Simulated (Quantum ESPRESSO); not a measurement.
# KFeF3 with and without spin polarisation

Wanted: the size of the moments of KFeF3 in the parallel state.

Main program and level: Quantum ESPRESSO 7.5; PBE; plane waves with GBRV 1.5 PBE potentials, no spin-orbit coupling.

**1. Set-up**

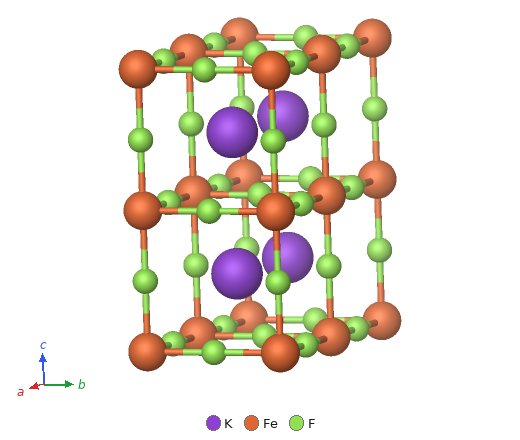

The starting structure, seen slightly off an axis (potassium purple, iron orange, fluorine green). 2×1×2 cells are drawn. Some periodic images of atoms are drawn too.

As a file:

```
K Fe F
1.0
     4.11980    0.00000    0.00000
     0.00000    4.11980    0.00000
     0.00000    0.00000    4.11980
K Fe F
1 1 3
Direct
  0.50000 0.50000 0.50000
  0.00000 0.00000 0.00000
  0.50000 0.00000 0.00000
  0.00000 0.50000 0.00000
  0.00000 0.00000 0.50000
```

The cell comes from the Crystallography Open Database.

**2. Run 1, typed as ferro +**

The signs are those of the starting moments on the seeded atoms, the atoms that are given a moment.

ASE passes magmoms on as starting_magnetization. pw.x reads values of 1 or more as Bohr magnetons; where all are smaller, it reads them as fractions of the valence charge.

File pw.py:

```python
from ase import Atoms
from ase.calculators.espresso import Espresso, EspressoProfile

atoms = Atoms(['K', 'Fe', 'F', 'F', 'F'],
    cell=[[4.1198, 0.0, 0.0],
         [0.0, 4.1198, 0.0],
         [0.0, 0.0, 4.1198]],
    scaled_positions=[[0.5, 0.5, 0.5],
         [0.0, 0.0, 0.0],
         [0.5, 0.0, 0.0],
         [0.0, 0.5, 0.0],
         [0.0, 0.0, 0.5]],
    pbc=True,
    magmoms=[0.0, 4.0, 0.0, 0.0, 0.0])
input_data = {
    'control': {'calculation': 'scf', 'prefix': 'pwscf', 'outdir': './tmp', 'disk_io': 'nowf'},
    'system': {'ecutwfc': 40.0, 'ecutrho': 280.0, 'nbnd': 34, 'occupations': 'smearing', 'smearing': 'fd', 'degauss': 0.00734986, 'nspin': 2},
    'electrons': {'conv_thr': 1e-08, 'electron_maxstep': 150, 'mixing_beta': 0.3},
}
atoms.calc = Espresso(
    profile=EspressoProfile(command='mpirun -n 2 pw.x -nk 2', pseudo_dir='pseudo'),
    pseudopotentials={'Fe': 'fe_pbe_v1.5.uspp.F.UPF', 'K': 'k_pbe_v1.4.uspp.F.UPF', 'F': 'f_pbe_v1.4.uspp.F.UPF'},
    input_data=input_data,
    kpts=(6, 6, 6),
    koffset=(0, 0, 0))
atoms.get_potential_energy()
energy = atoms.calc.results['free_energy']
print(f'free energy: {energy:.6f} eV')
print('site moments (muB):', atoms.get_magnetic_moments().round(3))
```

File espresso.pwi:

```
&CONTROL
   calculation      = 'scf'
   outdir           = './tmp'
   prefix           = 'pwscf'
   disk_io          = 'nowf'
   pseudo_dir       = 'pseudo'
/
&SYSTEM
   nbnd             = 34
   ecutwfc          = 40.0
   ecutrho          = 280.0
   occupations      = 'smearing'
   degauss          = 0.00734986
   smearing         = 'fd'
   nspin            = 2
   starting_magnetization(1) = 0.0
   starting_magnetization(2) = 4.0
   starting_magnetization(3) = 0.0
   ntyp             = 3
   nat              = 5
   ibrav            = 0
/
&ELECTRONS
   electron_maxstep = 150
   conv_thr         = 1e-08
   mixing_beta      = 0.3
/
&IONS
/
&CELL
/
&FCP
/
&RISM
/
ATOMIC_SPECIES
K  39.0983 k_pbe_v1.4.uspp.F.UPF
Fe  55.845 fe_pbe_v1.5.uspp.F.UPF
F  18.998403163 f_pbe_v1.4.uspp.F.UPF

K_POINTS automatic
6 6 6  0 0 0

CELL_PARAMETERS angstrom
4.11980000000000 0.00000000000000 0.00000000000000
0.00000000000000 4.11980000000000 0.00000000000000
0.00000000000000 0.00000000000000 4.11980000000000

ATOMIC_POSITIONS angstrom
K  2.0599000000 2.0599000000 2.0599000000  
Fe  0.0000000000 0.0000000000 0.0000000000  
F  2.0599000000 0.0000000000 0.0000000000  
F  0.0000000000 2.0599000000 0.0000000000  
F  0.0000000000 0.0000000000 2.0599000000
```

Run with:

```sh
$ OMP_NUM_THREADS=1 python3 pw.py > pw.log
```

The log of the run:

```text
free energy: -6171.029848 eV
site moments (muB): [-2.000e-03  3.418e+00  8.900e-02  8.900e-02  8.900e-02]

--- espresso.pwo ---
Program PWSCF v.7.5 starts

Warning: card &CELL ignored
Warning: card &FCP ignored
Warning: card &RISM ignored

     Message from routine setup:
     using ibrav=0 with symmetry is DISCOURAGED, use correct ibrav instead

     K-points division:     npool     =       2
     Subspace diagonalization in iterative solution of the eigenvalue problem:

     G-vector sticks info
     --------------------
     sticks:   dense  smooth     PW     G-vecs:    dense   smooth      PW
     Sum        1353     777    241                37385    16135    2777

     Using Slab Decomposition

     bravais-lattice index     =            0
     lattice parameter (alat)  =       7.7853  a.u.
     unit-cell volume          =     471.8729 (a.u.)^3
     number of atoms/cell      =            5
     number of atomic types    =            3
     number of electrons       =        46.00
     number of Kohn-Sham states=           34
     kinetic-energy cutoff     =      40.0000  Ry
     charge density cutoff     =     280.0000  Ry
     scf convergence threshold =      1.0E-08
     mixing beta               =       0.3000
     number of iterations used =            8  plain     mixing
     Exchange-correlation=  SLA  PW   PBX  PBC
                           (   1   4   3   4   0   0   0)

     celldm(1)=   7.785294  celldm(2)=   0.000000  celldm(3)=   0.000000
     celldm(4)=   0.000000  celldm(5)=   0.000000  celldm(6)=   0.000000

     crystal axes: (cart. coord. in units of alat)
               a(1) = (   1.000000   0.000000   0.000000 )
               a(2) = (   0.000000   1.000000   0.000000 )
               a(3) = (   0.000000   0.000000   1.000000 )

     reciprocal axes: (cart. coord. in units 2 pi/alat)
               b(1) = (  1.000000  0.000000  0.000000 )
               b(2) = (  0.000000  1.000000  0.000000 )
               b(3) = (  0.000000  0.000000  1.000000 )

     PseudoPot. # 1 for K  read from file:
     k_pbe_v1.4.uspp.F.UPF
     Pseudo is Ultrasoft + core correction, Zval =  9.0
     Generated by new atomic code, or converted to UPF format
     Using radial grid of  841 points,  6 beta functions with:
                l(1) =   0
                l(2) =   0
                l(3) =   1
                l(4) =   1
                l(5) =   2
                l(6) =   2
     Q(r) pseudized with  6 coefficients,  rinner =    1.500   1.500   1.500
                                                       1.500   1.500

     PseudoPot. # 2 for Fe read from file:
     fe_pbe_v1.5.uspp.F.UPF
     Pseudo is Ultrasoft + core correction, Zval = 16.0
     Generated by new atomic code, or converted to UPF format
     Using radial grid of  861 points,  6 beta functions with:
                l(1) =   0
                l(2) =   0
                l(3) =   1
                l(4) =   1
                l(5) =   2
                l(6) =   2
     Q(r) pseudized with  8 coefficients,  rinner =    1.000   1.000   1.000
                                                       1.000   1.000

     PseudoPot. # 3 for F  read from file:
     f_pbe_v1.4.uspp.F.UPF
     Pseudo is Ultrasoft, Zval =  7.0
     Generated by new atomic code, or converted to UPF format
     Using radial grid of  799 points,  4 beta functions with:
                l(1) =   0
                l(2) =   0
                l(3) =   1
                l(4) =   1
     Q(r) pseudized with  8 coefficients,  rinner =    0.950   0.950   0.950

     atomic species   valence    mass     pseudopotential
     K                 9.00    39.09830     K ( 1.00)
     Fe               16.00    55.84500     Fe( 1.00)
     F                 7.00    18.99840     F ( 1.00)

     Starting magnetic structure
     atomic species   magnetization
     K               0.000
     Fe              0.250
     F               0.000

     48 Sym. Ops., with inversion, found

   Cartesian axes

     site n.     atom                  positions (alat units)
         1        K      tau(   1) = (   0.5000000   0.5000000   0.5000000  )
         2        Fe     tau(   2) = (   0.0000000   0.0000000   0.0000000  )
         3        F      tau(   3) = (   0.5000000   0.0000000   0.0000000  )
         4        F      tau(   4) = (   0.0000000   0.5000000   0.0000000  )
         5        F      tau(   5) = (   0.0000000   0.0000000   0.5000000  )

     number of k points=    20  Fermi-Dirac smearing, width (Ry)=  0.0073
                       cart. coord. in units 2pi/alat
        k(    1) = (   0.0000000   0.0000000   0.0000000), wk =   0.0046296
        k(    2) = (   0.0000000   0.0000000   0.1666667), wk =   0.0277778
        k(    3) = (   0.0000000   0.0000000   0.3333333), wk =   0.0277778
        k(    4) = (   0.0000000   0.0000000  -0.5000000), wk =   0.0138889
        k(    5) = (   0.0000000   0.1666667   0.1666667), wk =   0.0555556
        [... 15 further k-points ...]

     Dense  grid:    37385 G-vectors     FFT dimensions: (  45,  45,  45)

     Smooth grid:    16135 G-vectors     FFT dimensions: (  32,  32,  32)

     Check: negative core charge=   -0.000021
     Generating pointlists ...
     new r_m :   0.2917 (alat units)  2.2708 (a.u.) for type    1
     new r_m :   0.2063 (alat units)  1.6057 (a.u.) for type    2
     new r_m :   0.2063 (alat units)  1.6057 (a.u.) for type    3

     Initial potential from superposition of free atoms

     starting charge      44.4966, renormalised to      46.0000
     Starting wfcs are   33 randomized atomic wfcs +    1 random wfcs

     Self-consistent Calculation

     iteration #  1     ecut=    40.00 Ry     beta= 0.30
     Davidson diagonalization with overlap
     ethr =  1.00E-02,  avg # of iterations =  6.5

     Threshold (ethr) on eigenvalues was too large:
     Diagonalizing with lowered threshold

     Davidson diagonalization with overlap
     ethr =  3.02E-04,  avg # of iterations =  2.8

     total energy              =    -453.55881142 Ry
     estimated scf accuracy    <       0.14299380 Ry

     total magnetization       =     4.00 Bohr mag/cell
     absolute magnetization    =     4.00 Bohr mag/cell

     iteration #  2     ecut=    40.00 Ry     beta= 0.30
     Davidson diagonalization with overlap
     ethr =  3.11E-04,  avg # of iterations =  2.4

     total energy              =    -453.55593185 Ry
     estimated scf accuracy    <       0.04243990 Ry

     total magnetization       =     4.00 Bohr mag/cell
     absolute magnetization    =     4.00 Bohr mag/cell

     iteration #  3     ecut=    40.00 Ry     beta= 0.30
     Davidson diagonalization with overlap
     ethr =  9.23E-05,  avg # of iterations =  5.9

     total energy              =    -453.56141567 Ry
     estimated scf accuracy    <       0.00575769 Ry

     total magnetization       =     4.00 Bohr mag/cell
     absolute magnetization    =     4.01 Bohr mag/cell

     [... further iterations left out ...]

     iteration #  7     ecut=    40.00 Ry     beta= 0.30
     Davidson diagonalization with overlap
     ethr =  2.10E-08,  avg # of iterations =  2.0

     total energy              =    -453.56236597 Ry
     estimated scf accuracy    <       0.00000147 Ry

     total magnetization       =     4.00 Bohr mag/cell
     absolute magnetization    =     4.02 Bohr mag/cell

     iteration #  8     ecut=    40.00 Ry     beta= 0.30
     Davidson diagonalization with overlap
     ethr =  3.19E-09,  avg # of iterations =  2.6

     total energy              =    -453.56236713 Ry
     estimated scf accuracy    <       0.00000026 Ry

     total magnetization       =     4.00 Bohr mag/cell
     absolute magnetization    =     4.02 Bohr mag/cell

     iteration #  9     ecut=    40.00 Ry     beta= 0.30
     Davidson diagonalization with overlap
     ethr =  5.69E-10,  avg # of iterations =  3.1

     total energy              =    -453.56236746 Ry
     estimated scf accuracy    <       0.00000007 Ry

     total magnetization       =     4.00 Bohr mag/cell
     absolute magnetization    =     4.02 Bohr mag/cell

     iteration # 10     ecut=    40.00 Ry     beta= 0.30
     Davidson diagonalization with overlap
     ethr =  1.50E-10,  avg # of iterations =  2.1

     Magnetic moment per site  (integrated on atomic sphere of radius R)
     atom   1 (R=0.292)  charge=  7.6836  magn= -0.0016
     atom   2 (R=0.206)  charge= 13.3485  magn=  3.4179
     atom   3 (R=0.206)  charge=  6.6226  magn=  0.0887
     atom   4 (R=0.206)  charge=  6.6226  magn=  0.0887
     atom   5 (R=0.206)  charge=  6.6226  magn=  0.0887

     End of self-consistent calculation

     [... lines left out ...]
     the Fermi energy is     8.1823 ev

!    total energy              =    -453.56236777 Ry
     estimated scf accuracy    <          3.5E-09 Ry
     smearing contrib. (-TS)   =      -0.00873590 Ry
     internal energy E=F+TS    =    -453.55363186 Ry

     The total energy is F=E-TS. E is the sum of the following terms:
     one-electron contribution =    -287.24502383 Ry
     hartree contribution      =     164.95538008 Ry
     xc contribution           =     -66.64577331 Ry
     ewald contribution        =    -264.61821481 Ry

     total magnetization       =     4.00 Bohr mag/cell
     absolute magnetization    =     4.02 Bohr mag/cell

     convergence has been achieved in  10 iterations

=------------------------------------------------------------------------------=
   JOB DONE.
=------------------------------------------------------------------------------=
```

Elapsed: 20 s, on 2 MPI ranks of Intel Xeon Platinum 8488C (Sapphire Rapids), shared host; peak memory 0.42 GiB; 39 s of CPU time.

Spin moment in the atom's sphere by atom:

```tsv
atom	spin moment in the atom's sphere (μB)
K1	0.00
Fe2	3.42
F3	0.09
F4	0.09
F5	0.09
```

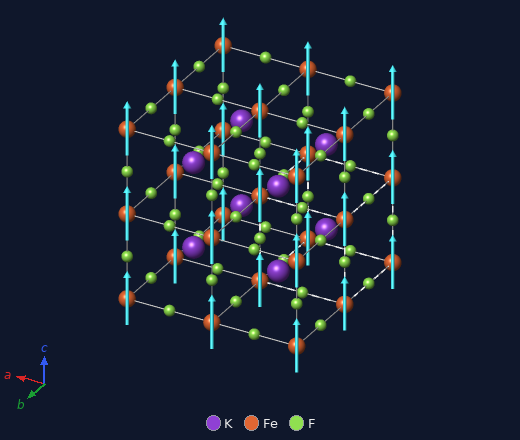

Spin moment in the atom's sphere as arrows, the longest 3.42 μB. Up and down stand for the sign. Arrows give size and sign along the axis of quantisation, drawn up and down the page. 2×2×2 cells are drawn. Some periodic images of atoms are drawn too.

Read from the output:

* smearing term TS: 0.1189 eV
* magnetization: 4 μB
* absolute magnetization: 4.019 μB
* final state: ferromagnetic

[end of part 1 of 2]

[Logs and program files are shortened in this print: banners, set-up blocks, solver, clock and traceback lines can be left out without a mark of their own.]

[Logs are printed without paths, hosts, clocks, repeated set-up lines and the standing remarks that a program may print on its own settings, such as how far it seeks lower states.]

[Hosts, paths, dates, database ids (printed as entryN), source tags and the programs' standing remarks are cut or masked in the printed files.]

[Where a cell is said to come from a database of computed structures, the database is the Materials Project.]
